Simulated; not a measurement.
# Mode Grüneisen parameters of diamond

Diamond (C), cubic, space group Fd3̄m (No. 227), a = 3.532 Å. Phonons computed with LDA from force constants that density-functional perturbation theory gave on 6 × 6 × 6 wavevectors (a plane-wave cutoff of 420 eV and 12 × 12 × 12 k-points).

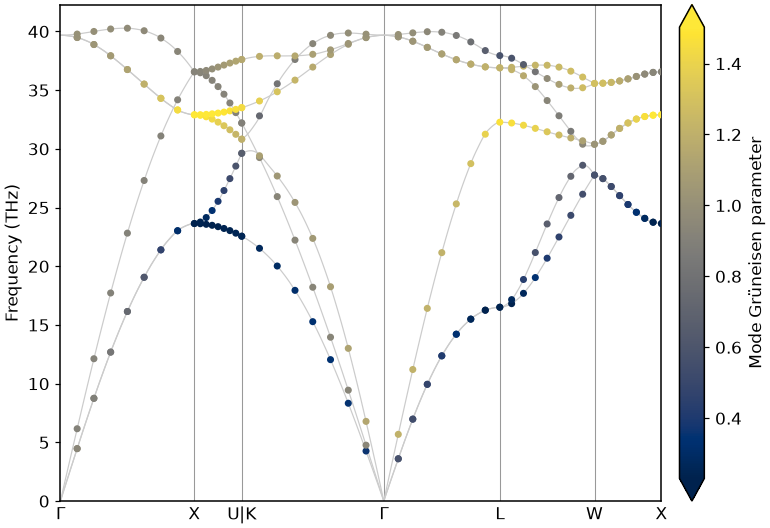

The Grüneisen parameter of a mode, −d ln ω / d ln V, tells how its frequency responds to a change of volume; here it comes from phonons at 98.5 and 101.5 % of the volume. Apart from Γ itself it runs on this path from 0.20 (at L, 16.51 THz) to 1.51 (at X, 32.90 THz). All the modes shown soften when the crystal expands.

Measured cost: 26 s on 8 threads of Arm Neoverse V2, shared host (DFPT phonons, LDA, C, 2 atoms, k-mesh 12×12×12, cutoff 420 eV, q-mesh 6×6×6).
